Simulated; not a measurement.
# P: an energy map of one atom, part 2 of 2

Aim: for P, map the energy of atom 1 (P) over a plane.

DFT PBEsol, scalar-relativistic, plane waves, PAW.

## Step 8: p = -0.600, q = -0.300

File input.yaml:

```yaml
crystal:
  lattice:
    - [1.725725178, 0.9963478961, 3.1296800121]
    - [-1.725725178, 0.9963478961, 3.1296800121]
    - [0.0, -1.9926957921, 3.1296800121]
  atoms:
    - { symbol: P, position: [0.0030570131, 0.3507369378, 0.3274467991] }
    - { symbol: P, position: [0.77291975, 0.77291975, 0.77291975] }
basis:
  ecutwfc: 420
kpoints:
  mp_grid: { grid: [18, 18, 18] }
hamiltonian:
  xc: pbesol
scf:
  occupations: { method: gaussian, width: 0.15 }
output:
  forces: true
  stress: true
  eigenvalues: true
```

The run is started by

```sh
$ dft run input.yaml --threads 1 --pin off --max-ram 2560MiB --backend cpu --events-out ev --progress --plain --runs-dir out
```

Output (excerpt; [...] marks lines left out):

```text
[...]
SCF converged after 7 iterations
Free energy (F): -1479.245279 eV
[...]
E sigma→0 (E₀):  -1479.241751 eV
Entropy (-TS):   -0.007055 eV (-3.528 meV/atom)
Fermi energy:    9.433832 eV
[...]
--- Forces (eV/Å), atoms counted from 1 ---
  atom   1  P      2.04909192     0.50671290     2.16774800
  atom   2  P     -2.04909192    -0.50671290    -2.16774800
[...]
--- Stress (GPa, compression-positive) ---
        8.140530      -3.479914       4.245616
       -3.479914       9.949377      -1.106403
        4.245616      -1.106404       6.661847
  P = ⅓ Tr σ = 8.2506 GPa (82.506 kbar)
--- Band table (eV; the first three rows and the last of 2920) ---
  k-point 0: bands = ["-6.8594", "5.3323", "5.9018", "6.7580", "9.6776", "9.8931", "10.7204", "12.9668", "15.7527"]
[...]
```

Wall time 2.4 min (1 thread of Intel Xeon at 2.50GHz (Skylake/Cascade Lake), shared host); peak memory 1.1 GiB.

## Step 9: Point p = -0.600, q = 0.300

input.yaml, as its differences from that of step 8:

```diff
@@ -6,3 +6,3 @@
   atoms:
-    - { symbol: P, position: [0.0030570131, 0.3507369378, 0.3274467991] }
+    - { symbol: P, position: [0.1034235622, 0.4511034869, 0.1267137009] }
     - { symbol: P, position: [0.77291975, 0.77291975, 0.77291975] }
@@ -20 +20,5 @@
   eigenvalues: true
+  write_density: true
+  write_potential: true
+  elf: true
+  volumetric_format: npy
```

The run is started by

```sh
$ dft run input.yaml --threads 1 --pin off --max-ram 2560MiB --backend cpu --events-out ev --progress --plain --runs-dir out
```

Output (excerpt; [...] marks lines left out):

```text
Warning: RAYON_NUM_THREADS=1 ignored (pool sized by the plan → 1); use --threads N
[...]
[... 3 set-up lines as earlier in the session ...]
[...]
Crystal: 2 atoms, lattice volume = 32.287 Å³
Basis set: ecut = 420 eV, 629 PW (Γ), exchange–correlation on 50×50×50 points (8 copies of the dense FFT grid, shifted against one another)
Bands: 9, of which v1, the nominal top of the filled ones, is band 5 counted from 1 (4 counted from 0)
[... 2 set-up lines as earlier in the session ...]
k-points: 2920 of 5832
[...]
SCF iter   1: F=—  HF=-1477.797848 eV  |F-HF|=—  |Δ(HF+E_count)|=         —  Δρ=3.89e-3  dr2=3.47e-3  ethr=1.77e-3  ⟨swp⟩=7.1  Hψ=249337  notcnv=0
[...]
SCF iter   8: F=-1477.801303 eV  HF=-1477.801303 eV  |F-HF|=1.26e-10  |Δ(HF+E_count)|=   3.64e-7  Δρ=8.34e-7  dr2=2.20e-10  ethr=1.00e-9  ⟨swp⟩=11.3  Hψ=239297  notcnv=0
[...]
SCF converged after 8 iterations
Free energy (F): -1477.801303 eV
[...]
E sigma→0 (E₀):  -1477.797558 eV
Entropy (-TS):   -0.007490 eV (-3.745 meV/atom)
Fermi energy:    8.926433 eV
[...]
--- Forces (eV/Å), atoms counted from 1 ---
  atom   1  P      8.17910213    -4.89184607     7.45344626
  atom   2  P     -8.17910213     4.89184607    -7.45344626
[...]
--- Stress (GPa, compression-positive) ---
       46.331158     -26.233008      40.706323
      -26.233008      18.794032     -25.330697
       40.706323     -25.330697      39.237329
  P = ⅓ Tr σ = 34.7875 GPa (347.875 kbar)
--- Band table (eV; the first three rows and the last of 2920) ---
  k-point 0: bands = ["-7.1069", "4.4798", "6.5780", "8.1620", "8.9120", "9.1029", "9.1472", "15.2951", "16.3280"]
[...]
```

Wall time 3.2 min (1 thread of Intel Xeon at 2.50GHz (Skylake/Cascade Lake), shared host); peak memory 1.1 GiB.

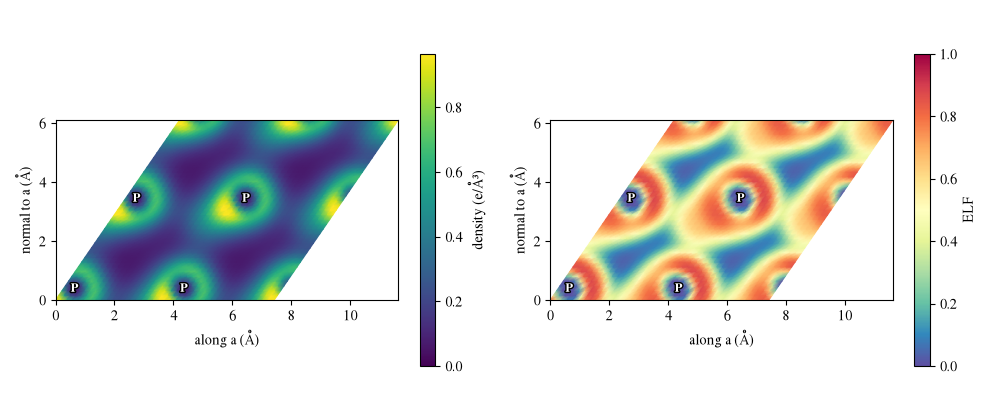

Density (left) and ELF (right) in a lattice plane of the grid's cell (edges 3.71 and 3.71 Å, at 0.451 of the third edge), which holds P. Only atoms in the plane are labelled. Both are smooth fields of the valence electrons: close to the nuclei they are not physical.

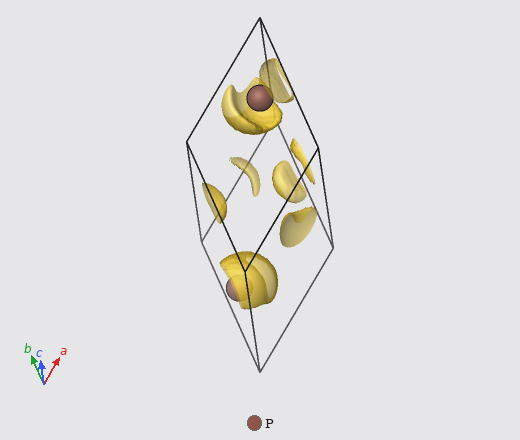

Surface of ELF = 0.82, drawn in one cell.

The highest ELF values outside the cores: 0.90 beside P, off the lines to its neighbours, 0.9 Å from P; 0.88 on the P–P line, 0.9 Å from P.

## Step 10: Point p = -0.300, q = -0.600

input.yaml, as its differences from that of step 9:

```diff
@@ -6,3 +6,3 @@
   atoms:
-    - { symbol: P, position: [0.1034235622, 0.4511034869, 0.1267137009] }
+    - { symbol: P, position: [0.0397937197, 0.2136336821, 0.4278133481] }
     - { symbol: P, position: [0.77291975, 0.77291975, 0.77291975] }
@@ -20,5 +20 @@
   eigenvalues: true
-  write_density: true
-  write_potential: true
-  elf: true
-  volumetric_format: npy
```

The run is started by

```sh
$ dft run input.yaml --threads 1 --pin off --max-ram 2560MiB --backend cpu --events-out ev --progress --plain --runs-dir out
```

Output (excerpt; [...] marks lines left out):

```text
[...]
SCF converged after 8 iterations
Free energy (F): -1478.472598 eV
[...]
E sigma→0 (E₀):  -1478.468493 eV
Entropy (-TS):   -0.008210 eV (-4.105 meV/atom)
Fermi energy:    9.134308 eV
[...]
--- Forces (eV/Å), atoms counted from 1 ---
  atom   1  P     -0.43061546     6.65411250     4.85156501
  atom   2  P      0.43061546    -6.65411250    -4.85156501
[...]
--- Stress (GPa, compression-positive) ---
        4.089439      -4.859266      -6.917341
       -4.859265      41.651143      31.740532
       -6.917341      31.740531      24.209349
  P = ⅓ Tr σ = 23.3166 GPa (233.166 kbar)
--- Band table (eV; the first three rows and the last of 2920) ---
  k-point 0: bands = ["-7.0058", "4.5696", "6.6417", "7.4690", "9.2129", "9.4797", "9.6230", "14.5674", "15.8469"]
[...]
```

It took 2.4 min on 1 thread of Intel Xeon at 2.50GHz (Skylake/Cascade Lake), shared host; peak memory 1.1 GiB.

## Step 11: p = -0.300, q = 0.000

input.yaml, as its differences from that of step 10:

```diff
@@ -6,3 +6,3 @@
   atoms:
-    - { symbol: P, position: [0.0397937197, 0.2136336821, 0.4278133481] }
+    - { symbol: P, position: [0.1401602688, 0.3140002312, 0.22708025] }
     - { symbol: P, position: [0.77291975, 0.77291975, 0.77291975] }
```

The run is started by

```sh
$ dft run input.yaml --threads 1 --pin off --max-ram 2560MiB --backend cpu --events-out ev --progress --plain --runs-dir out
```

Output (excerpt; [...] marks lines left out):

```text
Warning: RAYON_NUM_THREADS=1 ignored (pool sized by the plan → 1); use --threads N
[...]
[... 3 set-up lines as earlier in the session ...]
[...]
Crystal: 2 atoms, lattice volume = 32.287 Å³
Basis set: ecut = 420 eV, 629 PW (Γ), exchange–correlation on 50×50×50 points (8 copies of the dense FFT grid, shifted against one another)
Bands: 9, of which v1, the nominal top of the filled ones, is band 5 counted from 1 (4 counted from 0)
[... 2 set-up lines as earlier in the session ...]
k-points: 2920 of 5832
[...]
SCF iter   1: F=—  HF=-1479.861178 eV  |F-HF|=—  |Δ(HF+E_count)|=         —  Δρ=2.79e-3  dr2=1.60e-3  ethr=1.77e-3  ⟨swp⟩=6.5  Hψ=233314  notcnv=0
[...]
SCF iter   6: F=-1479.861204 eV  HF=-1479.861205 eV  |F-HF|=3.07e-8  |Δ(HF+E_count)|=   1.30e-8  Δρ=1.15e-5  dr2=4.57e-8  ethr=1.00e-9  ⟨swp⟩=8.0  Hψ=156601  notcnv=0
[...]
SCF converged after 6 iterations
Free energy (F): -1479.861204 eV
[...]
E sigma→0 (E₀):  -1479.859224 eV
Entropy (-TS):   -0.003962 eV (-1.981 meV/atom)
Fermi energy:    9.748068 eV
[...]
--- Forces (eV/Å), atoms counted from 1 ---
  atom   1  P      1.83216766    -0.65891492     1.12824041
  atom   2  P     -1.83216766     0.65891492    -1.12824041
[...]
--- Stress (GPa, compression-positive) ---
        6.729814      -2.660288       8.251040
       -2.660286       1.410485      -2.220299
        8.251040      -2.220300      -0.377503
  P = ⅓ Tr σ = 2.5876 GPa (25.876 kbar)
--- Band table (eV; the first three rows and the last of 2920) ---
  k-point 0: bands = ["-6.5329", "6.0260", "6.5911", "7.0893", "8.3431", "10.8572", "11.2610", "14.3272", "14.9063"]
[...]
```

It took 2.1 min on 1 thread of Intel Xeon at 2.50GHz (Skylake/Cascade Lake), shared host; peak memory 1.1 GiB.

## Step 12: The scan collected

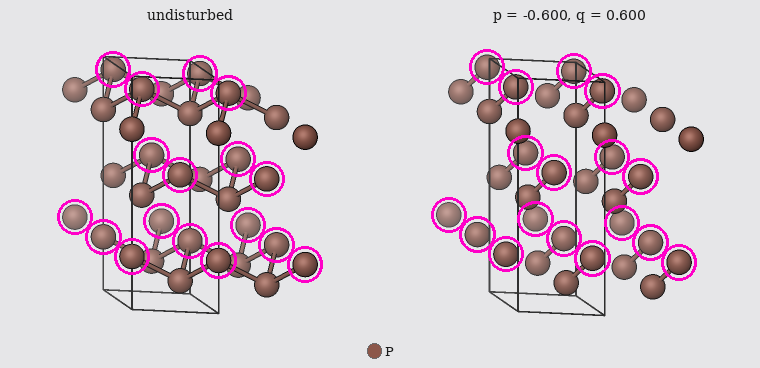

The undisturbed cell and the costliest point of the scan, at one scale, with neighbouring cells. Atom 1 and its images are ringed.

Energy above the undisturbed cell in eV/cell; points alike by symmetry are filled in, and a dash was not computed:

```
 p \ q  -0.600  -0.300  0.000  0.300  0.600
-0.600   1.542   0.869  1.174  2.313  3.922
-0.300   1.642       –  0.253      –      –
 0.000   1.721       –  0.000      –  0.715
 0.300   1.642       –  0.253      –      –
 0.600   1.542   0.869  1.174  2.313  3.922
```

Pressure in GPa:

```
 p \ q  -0.600  -0.300  0.000  0.300  0.600
-0.600    17.5     8.3   16.1   34.8   55.5
-0.300    23.3       –    2.6      –      –
 0.000    26.2       –   -1.7      –    6.9
 0.300    23.3       –    2.6      –      –
 0.600    17.5     8.3   16.1   34.8   55.5
```

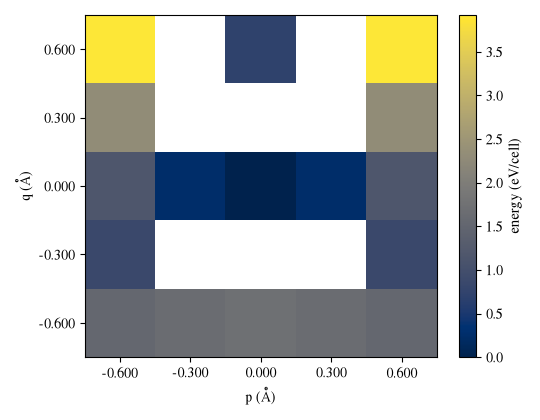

The energy map; blank cells were not computed.

## Step 13: Summary of results

This closing draws on all 2 parts.

| quantity | value |
| --- | --- |
| highest point | 3.922 eV/cell at (p, q) = (-0.600, 0.600) |
| lowest point away from the origin | 0.253 eV/cell at (-0.300, 0.000) |

No computed point lies below the origin. Where forces pass 15 eV/Å atoms stand far too close, the PAW spheres overlap strongly and those numbers are rough.
